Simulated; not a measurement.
Run report: ZrPbO3, geometry relaxation (part 1 of 2)

The run: geometry relaxation of ZrPbO3 (5 atoms in the cell). Method and program: DFT PBEsol, scalar-relativistic, plane waves, PAW, no spin polarisation.

The structure derives from an entry of the Crystallography Open Database.

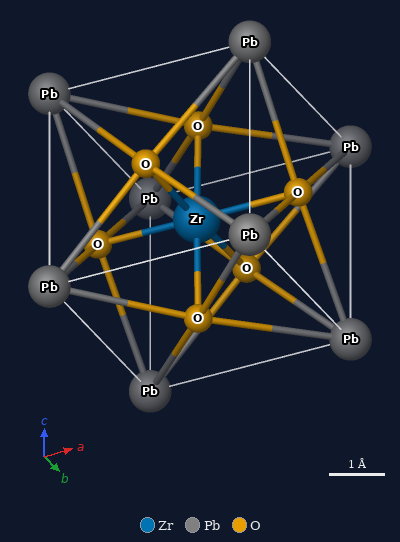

**Figure 1.** The input geometry (ball-and-stick view of the cell of the calculation, seen at an oblique angle). An atom can appear more than once, as a periodic image.

Summary:

```tsv
quantity	value
outcome	converged
space group (tolerance 0.01 Å)	Amm2 (38)
electrons treated	44
free energy	−17571.0384 eV
Fermi energy	10.813 eV
gap on the k-point mesh	2.59 eV
pressure	−0.01 GPa
final volume	72.31 Å³
largest force (length of the vector) at the end	0.007 eV/Å
final cell	a = 4.119 Å, b = 4.190 Å, c = 4.190 Å, α = 88.78°, β = 90.00°, γ = 90.00°
hardware	4 threads of Arm Neoverse V1, 24 GiB of memory available, shared host
wall time	31 s (CPU time 2 min)
peak memory	0.43 GiB
```

Notes:

Spin–orbit coupling is left out, which matters for Pb.

The input:
```yaml
crystal:
  lattice:
    - [4.1340001323, 0.0, 0.0]
    - [0.0, 2.9450000942, 2.9485000943]
    - [0.0, -2.9450000942, 2.9485000943]
  atoms:
    - { symbol: Zr, position: [0.5, 0.469, 0.469] }
    - { symbol: Pb, position: [0.0, 0.0, 0.0] }
    - { symbol: O, position: [0.5, 0.482, 0.962] }
    - { symbol: O, position: [0.5, 0.962, 0.482] }
    - { symbol: O, position: [0.0, 0.48, 0.48] }
basis:
  ecutwfc: 420
kpoints:
  mp_grid: { grid: [6, 6, 6] }
hamiltonian:
  xc: pbesol
scf:
  occupations: { method: gaussian, width: 0.1 }
output:
  forces: true
  stress: true
  eigenvalues: true
relax:
  adjacent_minimum: "off"
  f_tol: 0.05
  max_steps: 80
  cell: { stress_tol: 0.5 }
```

Run as:
```bash
dft run input.yaml --threads 4 --pin off --max-ram 9216MiB --backend cpu --events-out ev --progress --plain --runs-dir out
```

The program's output:
```
Engine: dft, aarch64-unknown-linux-gnu
Pseudopotentials: kind: paw
Pseudopotential: Zr, paw, valence charge 12, recommended cutoff 420 eV (normal), Zr.paw
Pseudopotential: Pb, paw, valence charge 14, recommended cutoff 420 eV (normal), Pb.paw
Pseudopotential: O, paw, valence charge 6, recommended cutoff 420 eV (normal), O.paw
Functional definition: PBEsol
  exchange = pbesol_x
  correlation = pbesol_c
Crystal: 5 atoms, lattice volume = 71.794 Å³
Basis set: ecut = 420 eV, 1365 PW (Γ), exchange–correlation on 60×60×60 points (8 copies of the dense FFT grid, shifted against one another)
Bands: 27, of which v1, the nominal top of the filled ones, is band 22 counted from 1 (21 counted from 0)
Symmetry: 4 space group operations
Space group: Amm2 (ITA 38), of the structure as read, at distance tolerance 4.2e-5 Å
k-points: 52 of 216 (time reversal used)
Non-local potential: Zr, projectors of the file, l = 0: 3, l = 1: 2, l = 2: 2, l = 3: 2
Non-local potential: Pb, projectors of the file, l = 0: 2, l = 1: 2, l = 2: 2, l = 3: 2
Non-local potential: O, projectors of the file, l = 0: 2, l = 1: 2, l = 2: 1
PAW form: soft (Blöchl's): semilocal exchange-correlation on the pseudo side does not see the compensation charge
PAW frozen core: Zr, regenerated for the run's functional, and the local potential with it (the file was generated under x = pbe(κ = 0.804, μ = 0.2195149727645171), c = pbe(β = 0.06672455060314922))
PAW frozen core: Pb, regenerated for the run's functional, and the local potential with it (the file was generated under x = pbe(κ = 0.804, μ = 0.2195149727645171), c = pbe(β = 0.06672455060314922))
PAW frozen core: O, regenerated for the run's functional, and the local potential with it (the file was generated under x = pbe(κ = 0.804, μ = 0.2195149727645171), c = pbe(β = 0.06672455060314922))
PAW one-centre angular grid: Zr, 590 points (default); XC on 64 Gauss nodes
PAW one-centre angular grid: Pb, 590 points (default); XC on 64 Gauss nodes
PAW one-centre angular grid: O, 110 points (default); XC on 64 Gauss nodes
Initial density: superposition of atomic densities (neutral atoms: chi_scale 0, normalization atom), corrected by the library's trained network
Initial wavefunctions: pseudopotential atomic-orbital guess
Functional: x = pbesol(κ = 0.804, μ = 0.12345679012345678), c = pbesol(β = 0.046)
SCF iter   1: F=—  HF=-17570.771597 eV  |F-HF|=—  |Δ(HF+E_count)|=         —  Δρ=1.73e-2  dr2=1.94e-1  ethr=1.77e-3  ⟨swp⟩=6.3  Hψ=6560  notcnv=0
preconditioner: auto → Resta (q_TF=auto, 2.515 Å⁻¹)  ε∞=4.3  [insulator: Δε(μ)=2.082 eV  Ē_g=15.573 eV  σ=0.100 eV  W_gap=1.00  n_scr=18 (ndim 8)  ℏωp=28.4 eV  f_vac=0.000  D(μ)=0.00/eV (n_scr^D=0)  ε∞_Penn≈4.3]
SCF iter   2: F=—  HF=-17570.731017 eV  |F-HF|=—  |Δ(HF+E_count)|=   4.06e-2  Δρ=4.34e-3  dr2=1.55e-2  ethr=4.40e-4  ⟨swp⟩=2.3  Hψ=2235  notcnv=0  defer=33
SCF iter   3: F=—  HF=-17570.727757 eV  |F-HF|=—  |Δ(HF+E_count)|=   3.26e-3  Δρ=1.05e-3  dr2=5.97e-4  ethr=3.52e-5  ⟨swp⟩=2.0  Hψ=1786  notcnv=0  defer=33
SCF iter   4: F=—  HF=-17570.727653 eV  |F-HF|=—  |Δ(HF+E_count)|=   1.04e-4  Δρ=1.01e-4  dr2=4.54e-6  ethr=1.36e-6  ⟨swp⟩=2.1  Hψ=1835  notcnv=0  defer=33
SCF iter   5: F=—  HF=-17570.727711 eV  |F-HF|=—  |Δ(HF+E_count)|=   5.76e-5  Δρ=2.20e-5  dr2=3.76e-7  ethr=1.03e-8  ⟨swp⟩=2.0  Hψ=2485  notcnv=0  defer=33
SCF iter   6: F=-17570.727711 eV  HF=-17570.727711 eV  |F-HF|=1.02e-8  |Δ(HF+E_count)|=   6.86e-9  Δρ=5.70e-6  dr2=1.86e-8  ethr=2.27e-10  ⟨swp⟩=9.4  Hψ=6010  notcnv=0
SCF 1 converged in 6 iterations: F = -17570.727711 eV  dr2 = 1.86e-8
  greatest PAW one-centre occupation: 0.996 electrons in one spin orbital (limit 2), on the Zr atom at site 0 (counted from 0), in its partial waves of l = 0
relax step   1: F+E_penalty+E_count = -17570.72771087 eV  Δ(F+E_penalty+E_count) = +0.000e0 eV  max|allowed force component| = 8.812e-1 eV/Å  Δτ_max = 0.0000 Å  P = -1.495 GPa  Ω = 71.794 Å³  (6 SCF iters, dr2 threshold 1.00e-7 eV, accepted)
Crystal: 5 atoms, lattice volume = 70.902 Å³
Basis set: ecut = 420 eV, 1361 PW (Γ), exchange–correlation on 60×60×60 points (8 copies of the dense FFT grid, shifted against one another)
Initial density: handed on by an earlier stage of this run
Initial wavefunctions: those handed on with the density
iter 1 solved again at ethr=2.04e-4 eV; its pass at ethr=3.10e-3 eV (dr2=8.96e-2 eV) is discarded
SCF iter   1: F=—  HF=-17570.790188 eV  |F-HF|=—  |Δ(HF+E_count)|=         —  Δρ=1.87e-2  dr2=9.14e-2  ethr=2.04e-4  ⟨swp⟩=1.0  Hψ=9458  notcnv=0
preconditioner: auto → Resta (q_TF=auto, 2.520 Å⁻¹)  ε∞=4.3  [insulator: Δε(μ)=2.329 eV  Ē_g=15.691 eV  σ=0.100 eV  W_gap=1.00  n_scr=18 (ndim 8)  ℏωp=28.6 eV  f_vac=0.000  D(μ)=0.00/eV (n_scr^D=0)  ε∞_Penn≈4.3]
SCF iter   2: F=—  HF=-17570.770378 eV  |F-HF|=—  |Δ(HF+E_count)|=   1.98e-2  Δρ=8.99e-3  dr2=1.85e-2  ethr=2.04e-4  ⟨swp⟩=2.3  Hψ=2442  notcnv=0
SCF iter   3: F=—  HF=-17570.768106 eV  |F-HF|=—  |Δ(HF+E_count)|=   2.27e-3  Δρ=1.09e-3  dr2=4.32e-4  ethr=4.19e-5  ⟨swp⟩=2.2  Hψ=2353  notcnv=0
SCF iter   4: F=—  HF=-17570.768155 eV  |F-HF|=—  |Δ(HF+E_count)|=   4.91e-5  Δρ=1.17e-4  dr2=1.22e-5  ethr=9.82e-7  ⟨swp⟩=2.4  Hψ=2424  notcnv=0
SCF iter   5: F=—  HF=-17570.768156 eV  |F-HF|=—  |Δ(HF+E_count)|=   9.23e-7  Δρ=3.61e-5  dr2=7.29e-7  ethr=2.77e-8  ⟨swp⟩=2.0  Hψ=1954  notcnv=0
SCF iter   6: F=-17570.768156 eV  HF=-17570.768156 eV  |F-HF|=2.33e-8  |Δ(HF+E_count)|=  1.86e-10  Δρ=9.68e-6  dr2=4.55e-8  ethr=1.14e-9  ⟨swp⟩=6.1  Hψ=5852  notcnv=0
SCF 2 converged in 6 iterations: F = -17570.768156 eV  dr2 = 4.55e-8
relax step   2: F+E_penalty+E_count = -17570.76815585 eV  Δ(F+E_penalty+E_count) = -4.044e-2 eV  max|allowed force component| = 5.217e-1 eV/Å  Δτ_max = 0.1776 Å  P = +0.129 GPa  Ω = 70.902 Å³  energy of the carried Pulay correction = +3.142e-3 eV  (6 SCF iters, dr2 threshold 5.00e-7 eV, accepted)
Crystal: 5 atoms, lattice volume = 70.916 Å³
iter 1 solved again at ethr=2.80e-5 eV; its pass at ethr=3.10e-3 eV (dr2=1.23e-2 eV) is discarded
SCF iter   1: F=—  HF=-17570.822512 eV  |F-HF|=—  |Δ(HF+E_count)|=         —  Δρ=6.45e-3  dr2=1.21e-2  ethr=2.80e-5  ⟨swp⟩=1.3  Hψ=8264  notcnv=0
preconditioner: auto → Resta (q_TF=auto, 2.520 Å⁻¹)  ε∞=4.3  [insulator: Δε(μ)=2.353 eV  Ē_g=15.712 eV  σ=0.100 eV  W_gap=1.00  n_scr=18 (ndim 8)  ℏωp=28.6 eV  f_vac=0.000  D(μ)=0.00/eV (n_scr^D=0)  ε∞_Penn≈4.3]
SCF iter   2: F=—  HF=-17570.820345 eV  |F-HF|=—  |Δ(HF+E_count)|=   2.17e-3  Δρ=3.17e-3  dr2=2.70e-3  ethr=2.76e-5  ⟨swp⟩=2.1  Hψ=2496  notcnv=0
SCF iter   3: F=—  HF=-17570.820175 eV  |F-HF|=—  |Δ(HF+E_count)|=   1.70e-4  Δρ=3.52e-4  dr2=4.94e-5  ethr=6.14e-6  ⟨swp⟩=2.3  Hψ=2405  notcnv=0
SCF iter   4: F=—  HF=-17570.820156 eV  |F-HF|=—  |Δ(HF+E_count)|=   1.97e-5  Δρ=6.10e-5  dr2=1.81e-6  ethr=1.12e-7  ⟨swp⟩=2.5  Hψ=2525  notcnv=0
iter 5 did not close the SCF: its close was put off for the readings that it lacked (scf_convergence_deferred on its scf_iter line)
SCF iter   5: F=-17570.820156 eV  HF=-17570.820156 eV  |F-HF|=5.22e-8  |Δ(HF+E_count)|=   5.81e-7  Δρ=1.74e-5  dr2=1.63e-7  ethr=4.10e-9  ⟨swp⟩=2.0  Hψ=2163  notcnv=0
SCF iter   6: F=-17570.820156 eV  HF=-17570.820156 eV  |F-HF|=8.73e-10  |Δ(HF+E_count)|=   1.70e-8  Δρ=2.89e-6  dr2=4.10e-9  ethr=3.70e-10  ⟨swp⟩=2.3  Hψ=5067  notcnv=0
SCF 3 converged in 6 iterations: F = -17570.820156 eV  dr2 = 4.10e-9
relax step   3: F+E_penalty+E_count = -17570.82015628 eV  Δ(F+E_penalty+E_count) = -5.200e-2 eV  max|allowed force component| = 2.881e-1 eV/Å  Δτ_max = 0.1053 Å  P = +0.246 GPa  Ω = 70.916 Å³  energy of the carried Pulay correction = +3.091e-3 eV  (6 SCF iters, dr2 threshold 5.00e-7 eV, accepted)
Crystal: 5 atoms, lattice volume = 70.899 Å³
Basis set: ecut = 420 eV, 1357 PW (Γ), exchange–correlation on 60×60×60 points (8 copies of the dense FFT grid, shifted against one another)
iter 1 solved again at ethr=7.87e-5 eV; its pass at ethr=3.10e-3 eV (dr2=3.46e-2 eV) is discarded
SCF iter   1: F=—  HF=-17570.901729 eV  |F-HF|=—  |Δ(HF+E_count)|=         —  Δρ=9.63e-3  dr2=3.45e-2  ethr=7.87e-5  ⟨swp⟩=1.1  Hψ=8848  notcnv=0
preconditioner: auto → Resta (q_TF=auto, 2.520 Å⁻¹)  ε∞=4.3  [insulator: Δε(μ)=2.465 eV  Ē_g=15.800 eV  σ=0.100 eV  W_gap=1.00  n_scr=18 (ndim 8)  ℏωp=28.6 eV  f_vac=0.000  D(μ)=0.00/eV (n_scr^D=0)  ε∞_Penn≈4.3]
SCF iter   2: F=—  HF=-17570.896259 eV  |F-HF|=—  |Δ(HF+E_count)|=   5.47e-3  Δρ=4.95e-3  dr2=9.87e-3  ethr=7.84e-5  ⟨swp⟩=1.2  Hψ=1584  notcnv=0
SCF iter   3: F=—  HF=-17570.895070 eV  |F-HF|=—  |Δ(HF+E_count)|=   1.19e-3  Δρ=5.15e-4  dr2=2.18e-4  ethr=2.24e-5  ⟨swp⟩=2.4  Hψ=2290  notcnv=0
SCF iter   4: F=—  HF=-17570.895059 eV  |F-HF|=—  |Δ(HF+E_count)|=   1.06e-5  Δρ=1.15e-4  dr2=9.55e-6  ethr=4.96e-7  ⟨swp⟩=2.2  Hψ=2099  notcnv=0
SCF iter   5: F=—  HF=-17570.895060 eV  |F-HF|=—  |Δ(HF+E_count)|=   7.62e-7  Δρ=4.04e-5  dr2=9.02e-7  ethr=2.17e-8  ⟨swp⟩=2.3  Hψ=2220  notcnv=0
SCF iter   6: F=-17570.895060 eV  HF=-17570.895060 eV  |F-HF|=6.64e-9  |Δ(HF+E_count)|=   8.10e-8  Δρ=8.72e-6  dr2=5.44e-8  ethr=1.14e-9  ⟨swp⟩=6.4  Hψ=6282  notcnv=0
SCF 4 converged in 6 iterations: F = -17570.895060 eV  dr2 = 5.44e-8
relax step   4: F+E_penalty+E_count = -17570.89505999 eV  Δ(F+E_penalty+E_count) = -7.490e-2 eV  max|allowed force component| = 6.663e-1 eV/Å  Δτ_max = 0.1951 Å  P = +1.539 GPa  Ω = 70.899 Å³  energy of the carried Pulay correction = +3.154e-3 eV  (6 SCF iters, dr2 threshold 5.00e-7 eV, accepted)
Crystal: 5 atoms, lattice volume = 71.207 Å³
iter 1 solved again at ethr=1.36e-4 eV; its pass at ethr=3.10e-3 eV (dr2=5.97e-2 eV) is discarded
SCF iter   1: F=—  HF=-17570.929904 eV  |F-HF|=—  |Δ(HF+E_count)|=         —  Δρ=9.38e-3  dr2=5.79e-2  ethr=1.36e-4  ⟨swp⟩=1.1  Hψ=9028  notcnv=0
preconditioner: auto → Resta (q_TF=auto, 2.518 Å⁻¹)  ε∞=4.2  [insulator: Δε(μ)=2.631 eV  Ē_g=15.947 eV  σ=0.100 eV  W_gap=1.00  n_scr=18 (ndim 8)  ℏωp=28.5 eV  f_vac=0.002  D(μ)=0.00/eV (n_scr^D=0)  ε∞_Penn≈4.2]
SCF iter   2: F=—  HF=-17570.918398 eV  |F-HF|=—  |Δ(HF+E_count)|=   1.15e-2  Δρ=5.06e-3  dr2=1.97e-2  ethr=1.32e-4  ⟨swp⟩=1.1  Hψ=1407  notcnv=0
SCF iter   3: F=—  HF=-17570.913211 eV  |F-HF|=—  |Δ(HF+E_count)|=   5.19e-3  Δρ=6.86e-4  dr2=3.94e-4  ethr=4.48e-5  ⟨swp⟩=2.1  Hψ=2095  notcnv=0
SCF iter   4: F=—  HF=-17570.913195 eV  |F-HF|=—  |Δ(HF+E_count)|=   1.60e-5  Δρ=2.31e-4  dr2=3.43e-5  ethr=8.95e-7  ⟨swp⟩=2.4  Hψ=2360  notcnv=0  defer=1
SCF iter   5: F=—  HF=-17570.913193 eV  |F-HF|=—  |Δ(HF+E_count)|=   1.63e-6  Δρ=6.27e-5  dr2=2.62e-6  ethr=7.80e-8  ⟨swp⟩=2.0  Hψ=2149  notcnv=0  defer=1
SCF iter   6: F=-17570.913193 eV  HF=-17570.913193 eV  |F-HF|=1.09e-8  |Δ(HF+E_count)|=   2.88e-7  Δρ=1.15e-5  dr2=1.48e-7  ethr=1.14e-9  ⟨swp⟩=7.8  Hψ=6745  notcnv=0
SCF 5 converged in 6 iterations: F = -17570.913193 eV  dr2 = 1.48e-7
relax step   5: F+E_penalty+E_count = -17570.91319320 eV  Δ(F+E_penalty+E_count) = -1.813e-2 eV  max|allowed force component| = 1.340e0 eV/Å  Δτ_max = 0.1953 Å  P = +3.868 GPa  Ω = 71.207 Å³  energy of the carried Pulay correction = +2.062e-3 eV  (6 SCF iters, dr2 threshold 5.00e-7 eV, accepted)
Crystal: 5 atoms, lattice volume = 72.542 Å³
Basis set: ecut = 420 eV, 1395 PW (Γ), exchange–correlation on 60×60×60 points (8 copies of the dense FFT grid, shifted against one another)
iter 1 solved again at ethr=1.07e-4 eV; its pass at ethr=3.10e-3 eV (dr2=4.71e-2 eV) is discarded
SCF iter   1: F=—  HF=-17570.959471 eV  |F-HF|=—  |Δ(HF+E_count)|=         —  Δρ=1.14e-2  dr2=4.67e-2  ethr=1.07e-4  ⟨swp⟩=1.0  Hψ=9335  notcnv=0
preconditioner: auto → Resta (q_TF=auto, 2.510 Å⁻¹)  ε∞=4.2  [insulator: Δε(μ)=2.584 eV  Ē_g=15.758 eV  σ=0.100 eV  W_gap=1.00  n_scr=18 (ndim 8)  ℏωp=28.3 eV  f_vac=0.002  D(μ)=0.00/eV (n_scr^D=0)  ε∞_Penn≈4.2]
SCF iter   2: F=—  HF=-17570.947855 eV  |F-HF|=—  |Δ(HF+E_count)|=   1.16e-2  Δρ=5.24e-3  dr2=8.81e-3  ethr=1.06e-4  ⟨swp⟩=2.1  Hψ=2498  notcnv=0
SCF iter   3: F=—  HF=-17570.945991 eV  |F-HF|=—  |Δ(HF+E_count)|=   1.86e-3  Δρ=7.56e-4  dr2=2.90e-4  ethr=2.00e-5  ⟨swp⟩=2.1  Hψ=2384  notcnv=0
SCF iter   4: F=—  HF=-17570.945961 eV  |F-HF|=—  |Δ(HF+E_count)|=   3.04e-5  Δρ=1.43e-4  dr2=1.39e-5  ethr=6.59e-7  ⟨swp⟩=2.3  Hψ=2062  notcnv=0
SCF iter   5: F=—  HF=-17570.945961 eV  |F-HF|=—  |Δ(HF+E_count)|=   3.72e-7  Δρ=3.57e-5  dr2=1.07e-6  ethr=3.16e-8  ⟨swp⟩=2.2  Hψ=2140  notcnv=0
SCF iter   6: F=-17570.945962 eV  HF=-17570.945962 eV  |F-HF|=5.97e-9  |Δ(HF+E_count)|=   2.81e-7  Δρ=7.56e-6  dr2=3.79e-8  ethr=1.14e-9  ⟨swp⟩=7.2  Hψ=6466  notcnv=0
SCF 6 converged in 6 iterations: F = -17570.945962 eV  dr2 = 3.79e-8
relax step   6: F+E_penalty+E_count = -17570.94596173 eV  Δ(F+E_penalty+E_count) = -3.277e-2 eV  max|allowed force component| = 8.745e-1 eV/Å  Δτ_max = 0.0802 Å  P = -1.255 GPa  Ω = 72.542 Å³  energy of the carried Pulay correction = -2.606e-3 eV  (6 SCF iters, dr2 threshold 5.00e-7 eV, accepted)
Crystal: 5 atoms, lattice volume = 72.096 Å³
Basis set: ecut = 420 eV, 1377 PW (Γ), exchange–correlation on 60×60×60 points (8 copies of the dense FFT grid, shifted against one another)
iter 1 solved again at ethr=1.50e-4 eV; its pass at ethr=3.10e-3 eV (dr2=6.60e-2 eV) is discarded
SCF iter   1: F=—  HF=-17571.054903 eV  |F-HF|=—  |Δ(HF+E_count)|=         —  Δρ=8.99e-3  dr2=6.69e-2  ethr=1.50e-4  ⟨swp⟩=1.0  Hψ=8999  notcnv=0
preconditioner: auto → Resta (q_TF=auto, 2.513 Å⁻¹)  ε∞=4.2  [insulator: Δε(μ)=2.554 eV  Ē_g=15.856 eV  σ=0.100 eV  W_gap=1.00  n_scr=18 (ndim 8)  ℏωp=28.3 eV  f_vac=0.001  D(μ)=0.00/eV (n_scr^D=0)  ε∞_Penn≈4.2]
SCF iter   2: F=—  HF=-17571.038501 eV  |F-HF|=—  |Δ(HF+E_count)|=   1.64e-2  Δρ=4.58e-3  dr2=1.57e-2  ethr=1.50e-4  ⟨swp⟩=2.5  Hψ=2396  notcnv=0
SCF iter   3: F=—  HF=-17571.033642 eV  |F-HF|=—  |Δ(HF+E_count)|=   4.86e-3  Δρ=6.25e-4  dr2=2.11e-4  ethr=3.56e-5  ⟨swp⟩=2.0  Hψ=2341  notcnv=0
SCF iter   4: F=—  HF=-17571.033574 eV  |F-HF|=—  |Δ(HF+E_count)|=   6.79e-5  Δρ=1.48e-4  dr2=1.07e-5  ethr=4.80e-7  ⟨swp⟩=2.1  Hψ=1938  notcnv=0
SCF iter   5: F=—  HF=-17571.033576 eV  |F-HF|=—  |Δ(HF+E_count)|=   2.54e-6  Δρ=3.25e-5  dr2=5.72e-7  ethr=2.42e-8  ⟨swp⟩=2.1  Hψ=1967  notcnv=0
SCF iter   6: F=-17571.033576 eV  HF=-17571.033576 eV  |F-HF|=3.83e-9  |Δ(HF+E_count)|=   1.97e-7  Δρ=5.78e-6  dr2=2.13e-8  ethr=1.14e-9  ⟨swp⟩=6.4  Hψ=6205  notcnv=0
SCF 7 converged in 6 iterations: F = -17571.033576 eV  dr2 = 2.13e-8
relax step   7: F+E_penalty+E_count = -17571.03357637 eV  Δ(F+E_penalty+E_count) = -8.761e-2 eV  max|allowed force component| = 2.470e-1 eV/Å  Δτ_max = 0.0663 Å  P = +0.508 GPa  Ω = 72.096 Å³  energy of the carried Pulay correction = -1.054e-3 eV  (6 SCF iters, dr2 threshold 5.00e-7 eV, accepted)
Crystal: 5 atoms, lattice volume = 72.299 Å³
iter 1 solved again at ethr=7.53e-6 eV; its pass at ethr=3.10e-3 eV (dr2=3.31e-3 eV) is discarded
SCF iter   1: F=—  HF=-17571.036698 eV  |F-HF|=—  |Δ(HF+E_count)|=         —  Δρ=2.32e-3  dr2=3.48e-3  ethr=7.53e-6  ⟨swp⟩=2.1  Hψ=7672  notcnv=0
preconditioner: auto → Resta (q_TF=auto, 2.512 Å⁻¹)  ε∞=4.2  [insulator: Δε(μ)=2.576 eV  Ē_g=15.835 eV  σ=0.100 eV  W_gap=1.00  n_scr=18 (ndim 8)  ℏωp=28.3 eV  f_vac=0.001  D(μ)=0.00/eV (n_scr^D=0)  ε∞_Penn≈4.2]
SCF iter   2: F=—  HF=-17571.035774 eV  |F-HF|=—  |Δ(HF+E_count)|=   9.24e-4  Δρ=1.13e-3  dr2=7.59e-4  ethr=7.53e-6  ⟨swp⟩=2.4  Hψ=2519  notcnv=0
SCF iter   3: F=—  HF=-17571.035551 eV  |F-HF|=—  |Δ(HF+E_count)|=   2.23e-4  Δρ=1.70e-4  dr2=1.83e-5  ethr=1.72e-6  ⟨swp⟩=2.1  Hψ=2424  notcnv=0
SCF iter   4: F=—  HF=-17571.035491 eV  |F-HF|=—  |Δ(HF+E_count)|=   5.97e-5  Δρ=2.81e-5  dr2=5.75e-7  ethr=4.16e-8  ⟨swp⟩=2.6  Hψ=2385  notcnv=0
iter 5 did not close the SCF: its close was put off for the readings that it lacked (scf_convergence_deferred on its scf_iter line)
SCF iter   5: F=-17571.035491 eV  HF=-17571.035491 eV  |F-HF|=2.34e-8  |Δ(HF+E_count)|=   9.57e-8  Δρ=8.45e-6  dr2=4.66e-8  ethr=1.31e-9  ⟨swp⟩=2.0  Hψ=2104  notcnv=0
SCF iter   6: F=-17571.035491 eV  HF=-17571.035491 eV  |F-HF|=5.57e-10  |Δ(HF+E_count)|=   1.38e-9  Δρ=2.28e-6  dr2=3.26e-9  ethr=1.06e-10  ⟨swp⟩=2.6  Hψ=5143  notcnv=0
SCF 8 converged in 6 iterations: F = -17571.035491 eV  dr2 = 3.26e-9
relax step   8: F+E_penalty+E_count = -17571.03549143 eV  Δ(F+E_penalty+E_count) = -1.915e-3 eV  max|allowed force component| = 7.964e-2 eV/Å  Δτ_max = 0.0196 Å  P = -0.267 GPa  Ω = 72.299 Å³  energy of the carried Pulay correction = -1.762e-3 eV  (6 SCF iters, dr2 threshold 5.00e-7 eV, accepted)
```
